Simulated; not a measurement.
# Direct or indirect: ZrO2 (Fm-3m)

```cif
data_structure
_symmetry_space_group_name_H-M 'Fm-3m'
_symmetry_Int_Tables_number 225
_cell_length_a 5.0700
_cell_length_b 5.0700
_cell_length_c 5.0700
_cell_angle_alpha 90.000
_cell_angle_beta 90.000
_cell_angle_gamma 90.000
_cell_volume 130.32
loop_
_atom_site_label
_atom_site_type_symbol
_atom_site_symmetry_multiplicity
_atom_site_Wyckoff_symbol
_atom_site_fract_x
_atom_site_fract_y
_atom_site_fract_z
_atom_site_occupancy
Zr1 Zr 4 a 0.00000 0.00000 0.00000 1
O1 O 8 c 0.25000 0.25000 0.75000 1
```

Method: PBE, independent particles, without spin-orbit coupling, line width 0.15 eV (Gaussian). The band structure gives a fundamental gap of 3.39 eV. The spectrum of vertical transitions near the edge:

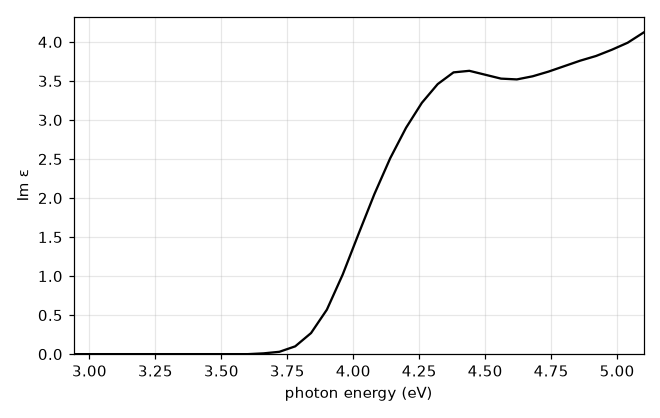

Question: Is the gap direct or indirect, and about where do vertical transitions set in?

Answer: Indirect, by the band path, whose least direct gap is 3.84 eV. The curves fit this: they stay near zero above 3.39 eV and rise only from about 3.8 eV, though a forbidden direct transition would look alike. Lines are broadened by 0.15 eV, which spreads the edge, and phonons, which would give weak absorption from the fundamental gap up, are left out.

Measured cost of the runs behind these results (PBE, ZrO2, 3 atoms, k-mesh 8×8×8, cutoff 420 eV), all on 4 threads of Arm Neoverse V1, shared host:

| run | dense mesh | wall time |
| --- | --- | --- |
| SCF and bands | – | 2.2 s |
| SCF and optical response | 12×12×12 | 6.3 s |

[Logs are printed without paths, hosts, clocks, repeated set-up lines and the standing remarks that a program may print on its own settings, such as how far it seeks lower states.]
